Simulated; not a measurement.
## Optical spectrum of Zn2SeS (model structure), level by level

Settings are changed, step by step, from a base run on Zn2SeS (model structure). The cell was made here by substitution or stacking, whether or not such a phase is known.

Calculated with an electronic-structure code; DFT, PBE, plane-wave PAW, default files, scalar-relativistic, independent-particle optical response without local fields.

## Step 1: The structure

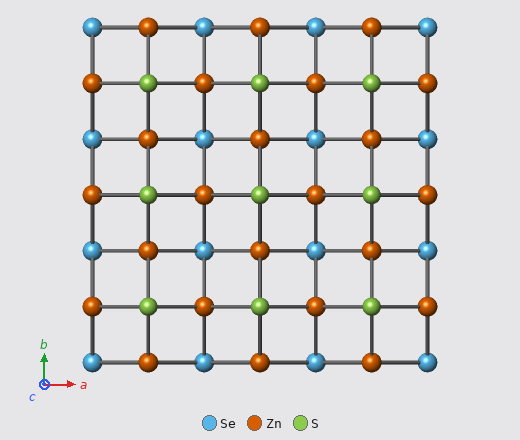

The cell as given, from above (selenium blue, zinc orange, sulfur green). 3×3×1 cells are drawn. Some periodic images of atoms are drawn too.

The cell holds 4 atoms: 1 Se, 2 Zn and 1 S. Its edges and angles: a = 3.993 Å, b = 3.993 Å, c = 29.613 Å, α = 90.0°, β = 90.0°, γ = 90.0°. The Se of the upper face replaced by S in a single layer of ZnSe. Vacuum lies along c. The height across the vacuum is the one that the program set for its solve, not the one typed.

## Step 2: Relaxation

The structure was built or cut out here, so it is relaxed before any spectrum is computed.

This step: DFT, PBE, plane-wave PAW, default files, scalar-relativistic, relaxation.

The input, input.yaml:

```yaml
crystal:
  lattice:
    - [3.99312767, 0.0, 0.0]
    - [0.0, 3.99312767, 0.0]
    - [0.0, 0.0, 18.9900116]
  atoms:
    - { symbol: Se, position: [0.0, 0.0, 0.42346997] }
    - { symbol: Zn, position: [0.0, 0.5, 0.5] }
    - { symbol: Zn, position: [0.5, 0.0, 0.5] }
    - { symbol: S, position: [0.5, 0.5, 0.57653003] }
  periodic: [true, true, false]
kpoints:
  mp_grid: { grid: [7, 7, 1] }
scf:
  occupations: { method: fermi_dirac, width: 0.05 }
hamiltonian:
  xc: pbe
  pseudopotentials: { kind: paw }
output:
  forces: true
  stress: true
relax:
  f_tol: 0.02
  max_steps: 50
  cell: {}
```

Launch:

```sh
$ dft run input.yaml --threads 4 --pin off --max-ram 8192MiB --backend cpu --events-out ev --progress --plain --runs-dir out
```

Numbers of over 12 decimals in the logs are rounded to 6 here.

The program printed:

```text
[...]
F+E_penalty+E_count = -13011.45149256 eV   max|allowed force component| = 1.980e-2 eV/Å   (the final SCF, on the basis selected at the relaxed cell)
  cell:  # Å, volume = 484.6921 Å³
    - [4.045667, 0.0, 0]
    - [0.0, 4.045667, 0.0]
    - [0, 0.0, 29.613225]
  atoms:
    - { symbol: Se, position: [0, 0.0, 0.271199] }
    - { symbol: Zn, position: [0, 0.5, 0.322112] }
    - { symbol: Zn, position: [0.5, 0.0, 0.322112] }
    - { symbol: S, position: [0.5, 0.5, 0.367114] }
[key lines of the parts left out:]
SCF converged after 9 iterations
Free energy (F): -13011.451493 eV
Fermi energy:    -5.012002 eV
P = ½ c Tr σ = 0.0115 N/m
```

Run time: 11 s. Hardware: 4 threads of Intel Xeon Platinum 8488C (Sapphire Rapids), shared host; peak memory 0.84 GiB; 42 s of CPU time.

With the open boundary the program solves in a cell lengthened to 29.6 Å along the normal; volumes below are of that cell.

Step by step:

| step | energy less that of the first step (eV) | largest force component (eV/Å) | volume (Å³) |
| --- | --- | --- | --- |
| 1 | 0.0000 | 0.8055 | 472.18 |
| 2 | -0.0691 | 0.1953 | 479.30 |
| 3 | -0.0740 | 0.0117 | 483.36 |
| 4 | -0.0741 | 0.0194 | 484.69 |
| 5* | -0.0750 | 0.0198 | 484.69 |

Relaxation steps marked * repeat the geometry before them on a plane-wave basis chosen anew for their cell, so energy and pressure can jump there.

The run keeps the 8 symmetry operations that it works with, so distortions that break them were not tested.

| cell as run | before | after | change |
| --- | --- | --- | --- |
| a (Å) | 3.993 | 4.046 | +1.3 % |
| b (Å) | 3.993 | 4.046 | +1.3 % |

The atoms that moved most (Å, along periodic axes as changes of fractional coordinates times the final cell, across vacuum about the mean position):

| atom | dx | dy | dz | length |
| --- | --- | --- | --- | --- |
| S4 | 0.000 | 0.000 | -0.077 | 0.077 |
| Zn2 | 0.000 | 0.000 | 0.044 | 0.044 |
| Zn3 | 0.000 | 0.000 | 0.044 | 0.044 |
| Se1 | 0.000 | 0.000 | -0.011 | 0.011 |

The relaxation ends with a largest force component of 0.020 eV/Å.

## Step 3: Spectrum

The spectrum is a sum over vertical transitions between filled and empty bands at the fixed density, so many empty bands are needed.

This step: DFT, PBE, plane-wave PAW, default files, scalar-relativistic, independent-particle optical response without local fields.

The input, input.yaml:

```yaml
crystal:
  lattice:
    - [4.0456670151, 0.0, 0.0]
    - [0.0, 4.0456670151, 0.0]
    - [0.0, 0.0, 29.6132246298]
  atoms:
    - { symbol: Se, position: [0.0, 0.0, 0.2711989188] }
    - { symbol: Zn, position: [0.0, 0.5, 0.3221115148] }
    - { symbol: Zn, position: [0.5, 0.0, 0.3221115148] }
    - { symbol: S, position: [0.5, 0.5, 0.3671139347] }
  periodic: [true, true, false]
kpoints:
  mp_grid: { grid: [7, 7, 1] }
scf:
  occupations: { method: fixed }
hamiltonian:
  xc: pbe
  pseudopotentials: { kind: paw }
output:
  optics:
    e_range: [0, 20]
    de: 0.05
    sigma: 0.15
    nscf_kmesh: { grid: [12, 12, 1] }
    bands: { spectra_wanted_up_to: 20 }
```

The program printed:

```text
[...]
Crystal: 4 atoms, lattice volume = 484.692 Å³
Basis set: ecut = 420 eV, 9507 PW (Γ)
Bands: 28, of which v1, the nominal top of the filled ones, is band 23 counted from 1 (22 counted from 0)
[...]
k-points: 10 of 49
[...]
SCF 1 converged in 11 iterations: F = -13011.451629 eV  dr2 = 1.76e-12
[...]
SCF converged after 11 iterations
Free energy (F): -13011.451629 eV
[...]
Fermi energy:    -6.260320 eV
[...]
(head of the table of spectra)
# eps_inf(xx yy zz) = 2.090939 2.090939 1.864752
# eps_inf_bands = all
# eps_inf_summed_bands(xx yy zz) = 2.078206 2.078206 1.851906
# eps_inf_completed(xx yy zz) = 2.090939 2.090939 1.864752
# k_sum = mesh_cells
# eps2_relative_error = 0.0011
# eps_inf_relative_error = 0.0045
# f_sum_n_eff(xx yy zz) = 18.582301 18.582301 18.524327 of n_electrons = 46.000000
# f_sum_n_eff_momentum_only(xx yy zz) = 18.353313 18.353313 18.323370
# n_bands = 150
# n_bands_set_by = photon_energy
# valid_up_to_ev = 27.401760
# evaluated_top_ev = 77.250000
# all_electron_strengths = true
# band_completion = completed
# lanczos_steps = 5
# wanted_up_to_ev = 20.000000
# change_inside_cells = 0.0001 (estimated)
```

The job ended after 85 s (4 threads; peak memory 2.4 GiB; 5.5 min of CPU time).

This step gave:

```
static polarisability along x                         : 2.571 Å
onset (0.5 % absorbance, or the direct gap if higher) : 2.713 eV
strongest absorbance peak                             : 6.119 eV
peak absorbance                                       : 20.81 %
least direct gap on the mesh                          : 2.421 eV
bands summed                                          : 150
spectra valid up to                                   : 27.40 eV
program's estimate of the k-sum error in Im epsilon   : 0.11 %
electrons in the f-sum                                : 18.58
```

The absorbance of the free sheet, E ∥ x or y has structure finer than the step of the table below, so its rows give means over 2 eV, whole bins alone (the curve runs from 0 to 20 eV). Peaks (eV: height): 4.8: 14.7, 6.1: 20.8, 7.0: 18.8.

The absorbance of the free sheet, E ∥ x or y by photon energy; means over each step:

| photon energy (eV) | absorbance of the free sheet, E ∥ x or y (%) |
| --- | --- |
| 2 | 0.233 |
| 4 | 7.78 |
| 6 | 13.9 |
| 8 | 10.3 |
| 10 | 4.27 |
| 12 | 3.26 |
| 14 | 2.28 |
| 16 | 2.31 |
| 18 | 1.94 |

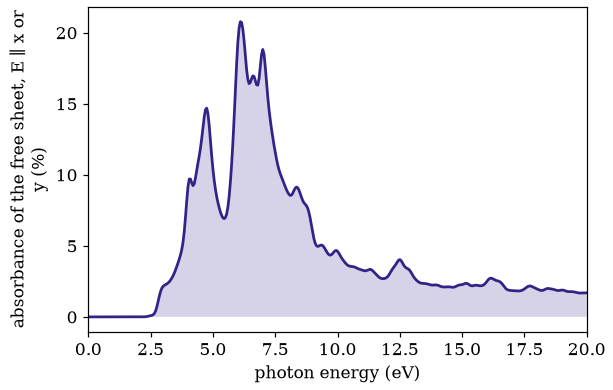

Absorbance of the free sheet, E ∥ x or y, plotted against photon energy.

## Step 4: Spin-orbit coupling

Spin-orbit coupling splits p, d and f bands, most on heavy atoms, and doubles the states to solve for.

This step: DFT, PBE, plane-wave PAW, default files, with spin-orbit coupling, independent-particle optical response without local fields.

Changes to input.yaml since step 3:

```diff
@@ -17,3 +17,6 @@
   xc: pbe
-  pseudopotentials: { kind: paw }
+  pseudopotentials: { kind: paw_fr }
+magnetization:
+  noncollinear: true
+  spin_orbit: true
 output:
```

The program printed:

```text
[...]
Crystal: 4 atoms, lattice volume = 484.692 Å³
Basis set: ecut = 420 eV, 9507 PW (Γ)
Bands: 56, of which v1, the nominal top of the filled ones, is band 46 counted from 1 (45 counted from 0)
[...]
k-points: 10 of 49
[...]
SCF 1 converged in 13 iterations: F = -13011.756218 eV  dr2 = 8.63e-12
[...]
SCF converged after 13 iterations
Magnetization: |M| = 0.0000 μB,  M = (+0.0000, +0.0000, +0.0000) μB
[...]
Free energy (F): -13011.756218 eV
[...]
Fermi energy:    -6.176333 eV
[...]
(head of the table of spectra)
# eps_inf(xx yy zz) = 2.092419 2.092419 1.864674
# eps_inf_bands = all
# eps_inf_summed_bands(xx yy zz) = 2.079714 2.079714 1.851862
# eps_inf_completed(xx yy zz) = 2.092419 2.092419 1.864674
# k_sum = mesh_cells
# eps2_relative_error = 0.0010
# eps_inf_relative_error = 0.0045
# f_sum_n_eff(xx yy zz) = 18.595146 18.595146 18.539009 of n_electrons = 46.000000
# f_sum_n_eff_momentum_only(xx yy zz) = 18.360771 18.360771 18.330426
# n_bands = 301
# n_bands_set_by = photon_energy
# valid_up_to_ev = 27.585092
# evaluated_top_ev = 77.950000
# all_electron_strengths = true
# band_completion = completed
# lanczos_steps = 5
# wanted_up_to_ev = 20.000000
# change_inside_cells = 0.0001 (estimated)
```

Run time: 13 min. Hardware: 4 threads; peak memory 6.6 GiB; 50 min of CPU time.

This step gave:

```
static polarisability along x                         : 2.574 Å
onset (0.5 % absorbance, or the direct gap if higher) : 2.680 eV
strongest absorbance peak                             : 6.120 eV
peak absorbance                                       : 20.38 %
least direct gap on the mesh                          : 2.338 eV
bands summed                                          : 301
spectra valid up to                                   : 27.59 eV
program's estimate of the k-sum error in Im epsilon   : 0.1 %
electrons in the f-sum                                : 18.60
```

The absorbance of the free sheet has structure finer than the step of the table below, so its rows give means over 1 eV, whole bins alone (the curve runs from 0 to 20 eV). Peaks (eV: height): base run 4.8: 14.7, 6.1: 20.8, 7.0: 18.8; spin-orbit coupling 4.8: 14.7, 6.1: 20.3.

The runs together. The absorbance of the free sheet by photon energy; means over each step:

| photon energy (eV) | base run (%) | spin-orbit coupling (%) |
| --- | --- | --- |
| 1 | 0 | 0 |
| 2 | 0.0100 | 0.0141 |
| 3 | 1.74 | 1.78 |
| 4 | 7.68 | 7.65 |
| 5 | 10.6 | 10.6 |
| 6 | 15.3 | 15.3 |
| 7 | 16.0 | 15.9 |
| 8 | 9.39 | 9.39 |
| 9 | 6.37 | 6.39 |
| 10 | 4.26 | 4.27 |
| 11 | 3.36 | 3.34 |
| 12 | 3.13 | 3.16 |
| 13 | 3.02 | 2.99 |
| 14 | 2.21 | 2.21 |
| 15 | 2.22 | 2.22 |
| 16 | 2.44 | 2.44 |
| 17 | 1.97 | 1.99 |
| 18 | 2.01 | 2.00 |
| 19 | 1.86 | 1.86 |

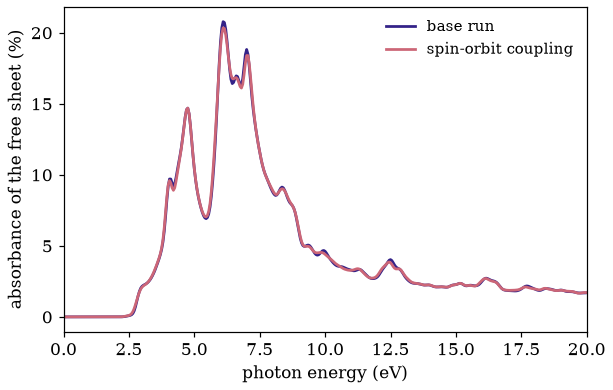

Absorbance of the free sheet, plotted against photon energy.

The static polarisability stays at 2.57 Å, the least direct gap goes from 2.42 to 2.34 eV, the onset goes from 2.71 to 2.68 eV and the strongest peak stays at 6.12 eV, at 9.5 times the base run's time.

## Step 5: Uniaxial strain, x +6.0 %

How does the response follow a deformation of the cell?

This step: DFT, PBE, plane-wave PAW, default files, scalar-relativistic, independent-particle optical response without local fields.

input.yaml, the sections that differ from step 4:

```yaml
crystal:
  lattice:
    - [4.288407036, 0.0, 0.0]
    - [0.0, 4.0456670151, 0.0]
    - [0.0, 0.0, 29.6132246298]
  atoms:
    - { symbol: Se, position: [0.0, 0.0, 0.2711989188] }
    - { symbol: Zn, position: [0.0, 0.5, 0.3221115148] }
    - { symbol: Zn, position: [0.5, 0.0, 0.3221115148] }
    - { symbol: S, position: [0.5, 0.5, 0.3671139347] }
  periodic: [true, true, false]
kpoints:
  mp_grid: { grid: [6, 7, 1] }
hamiltonian:
  xc: pbe
  pseudopotentials: { kind: paw }
# scf, output: as in step 4
# magnetization: removed
```

The program printed:

```text
[...]
Crystal: 4 atoms, lattice volume = 513.774 Å³
Basis set: ecut = 420 eV, 10041 PW (Γ)
Bands: 28, of which v1, the nominal top of the filled ones, is band 23 counted from 1 (22 counted from 0)
[...]
k-points: 16 of 42
[...]
SCF 1 converged in 11 iterations: F = -13011.360455 eV  dr2 = 4.65e-12
[...]
SCF converged after 11 iterations
Free energy (F): -13011.360455 eV
[...]
Fermi energy:    -6.275666 eV
[...]
(head of the table of spectra)
# eps_inf(xx yy zz) = 2.139269 2.085076 1.859370
# eps_inf_bands = all
# eps_inf_summed_bands(xx yy zz) = 2.127149 2.072958 1.847146
# eps_inf_completed(xx yy zz) = 2.139269 2.085076 1.859370
# k_sum = mesh_cells
# eps2_relative_error = 0.0010
# eps_inf_relative_error = 0.0045
# f_sum_n_eff(xx yy zz) = 18.505232 18.507067 18.460789 of n_electrons = 46.000000
# f_sum_n_eff_momentum_only(xx yy zz) = 18.346646 18.396233 18.329275
# n_bands = 157
# n_bands_set_by = photon_energy
# valid_up_to_ev = 27.487620
# evaluated_top_ev = 76.800000
# all_electron_strengths = true
# band_completion = completed
# lanczos_steps = 5
# wanted_up_to_ev = 20.000000
# change_inside_cells = 0.0001 (estimated)
```

Wall time 2.9 min (4 threads); peak memory 3 GiB; 11 min of CPU time.

This step gave:

```
static polarisability along x                         : 2.685 Å
onset (0.5 % absorbance, or the direct gap if higher) : 2.657 eV
strongest absorbance peak                             : 6.668 eV
peak absorbance                                       : 19.78 %
least direct gap on the mesh                          : 2.081 eV
bands summed                                          : 157
spectra valid up to                                   : 27.49 eV
electrons in the f-sum                                : 18.51
```

The atoms keep their fractional positions in the strained cell; they aren't relaxed.

The static polarisability goes from 2.57 to 2.68 Å, the least direct gap goes from 2.42 to 2.08 eV, the onset goes from 2.71 to 2.66 eV and the strongest peak goes from 6.12 to 6.67 eV, at 2.0 times the base run's time.

## Step 6: One more variant

In this try the input is made faulty on purpose, to show what that does.

Changes to input.yaml since step 5:

```diff
@@ -2,3 +2,3 @@
   lattice:
-    - [4.288407036, 0.0, 0.0]
+    - [4.0456670151, 0.0, 0.0]
     - [0.0, 4.0456670151, 0.0]
@@ -12,5 +12,6 @@
 kpoints:
-  mp_grid: { grid: [6, 7, 1] }
+  mp_grid: { grid: [7, 7, 1] }
 scf:
   occupations: { method: fixed }
+  max_iter: 60
 hamiltonian:
@@ -23,3 +24,4 @@
     sigma: 0.15
-    nscf_kmesh: { grid: [12, 12, 1] }
+    nscf_kmesh: { grid: [1, 1, 1] }
     bands: { spectra_wanted_up_to: 20 }
+    kdotp_interpolation: "off"
```

The program printed:

```text
[...]
Crystal: 4 atoms, lattice volume = 484.692 Å³
Basis set: ecut = 420 eV, 9507 PW (Γ)
Bands: 28, of which v1, the nominal top of the filled ones, is band 23 counted from 1 (22 counted from 0)
Symmetry: 8 space group operations
[...]
k-points: 10 of 49
[...]
SCF iter   1: F=—  HF=-13011.454811 eV  |F-HF|=—  |Δ(HF+E_count)|=         —  Δρ=1.08e-3  dr2=2.20e-2  ethr=1.77e-3  ⟨swp⟩=6.7  Hψ=1519  notcnv=0  defer=28
[...]
SCF iter  11: F=-13011.451629 eV  HF=-13011.451629 eV  |F-HF|=8.00e-11  |Δ(HF+E_count)|=  6.37e-11  Δρ=1.75e-8  dr2=1.76e-12  ethr=1.00e-12  ⟨swp⟩=26.8  Hψ=1902  notcnv=0
the search or the solves at the SCF's close seem to have found levels that the self-consistency loop had missed (the run counts 1). By its estimate they hold under 1e-12 electrons; where the run keeps them, the occupations were computed again with them
SCF 1 converged in 11 iterations: F = -13011.451629 eV  dr2 = 1.76e-12
[...]
NSCF: frozen V_eff on 1 k-points
SCF converged after 11 iterations
Free energy (F): -13011.451629 eV
[...]
Internal energy: -13011.451629 eV  (E = F + TS)
E sigma→0 (E₀):  -13011.451629 eV
Fermi energy:    -6.260320 eV
[...]
--- Band table (eV; the first three rows and the last of 10) ---
  k-point 0: bands = [... 19 lower, -8.3632, -6.6462, -6.2603, -6.2603, -3.8397, -3.4566, -2.6857, -0.4308, ... 1 higher]
  k-point 1: bands = [... 19 lower, -8.2035, -6.7251, -6.6059, -6.2878, -3.4448, -3.0430, -2.0170, -0.5319, ... 1 higher]
  k-point 2: bands = [... 19 lower, -7.8031, -7.2454, -6.7201, -6.3955, -3.2350, -2.5529, -0.8085 (-0.8085°), 0.0062, ... 1 higher]
  k-point 9: bands = [... 19 lower, -8.7633, -8.2245, -8.2049, -7.8384, -1.9498, -1.7206, -1.5189, -1.4230, ... 1 higher]
  ° read free of the cell's end (the report's vacuum.weakly_bound_levels)
```

Wall time 5.8 s (4 threads); peak memory 0.8 GiB.

Reading the cycles: dr2 is the Hartree energy of the density residual (eV), the measure of convergence; HF is the Harris–Foulkes estimate of the energy, which meets the free energy F at convergence.

The run finished. A setting was moved off its sound value on purpose, so it serves as a test and not as the result.

The fault put into the input: one k-point with the interpolation off (output.optics.kdotp_interpolation = "off" and output.optics.nscf_kmesh.grid = [1, 1, 1]).

The base run's input doesn't have this fault.

The static polarisability goes from 2.57 to 8.70 Å and the least direct gap stays at 2.42 eV, in 6.8 % of the base run's time.

The absorbance of the free sheet has structure finer than the step of the table below, so its rows give means over 1 eV, whole bins alone (the curve runs from 0 to 20 eV). Peaks (eV: height): sound run 4.8: 14.7, 6.1: 20.8, 7.0: 18.8; this run 2.8: 44.1, 3.6: 16.1, 4.5: 49.5, 5.8: 47.1, 7.0: 32.6, 11.3: 28.0, 15.4: 10.3.

The runs together. Absorbance of the free sheet against photon energy; means over each step:

| photon energy (eV) | sound run (%) | this run (%) |
| --- | --- | --- |
| 1 | 0 | 0 |
| 2 | 0.0100 | 1.32 |
| 3 | 1.74 | 15.9 |
| 4 | 7.68 | 11.0 |
| 5 | 10.6 | 13.7 |
| 6 | 15.3 | 23.8 |
| 7 | 16.0 | 9.92 |
| 8 | 9.39 | 0.532 |
| 9 | 6.37 | 3.21 |
| 10 | 4.26 | 3.05 |
| 11 | 3.36 | 8.22 |
| 12 | 3.13 | 3.82 |
| 13 | 3.02 | 3.08 |
| 14 | 2.21 | 3.03 |
| 15 | 2.22 | 3.08 |
| 16 | 2.44 | 3.51 |
| 17 | 1.97 | 1.08 |
| 18 | 2.01 | 1.14 |
| 19 | 1.86 | 2.56 |

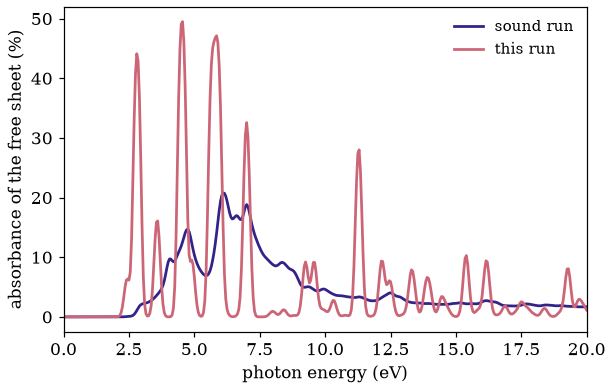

Absorbance of the free sheet against photon energy.

[end of part 1 of 2]

[Logs are printed without paths, hosts, clocks, repeated set-up lines and the standing remarks that a program may print on its own settings, such as how far it seeks lower states.]

[Hosts, paths, dates, database ids (printed as entryN), source tags and the programs' standing remarks are cut or masked in the printed files.]
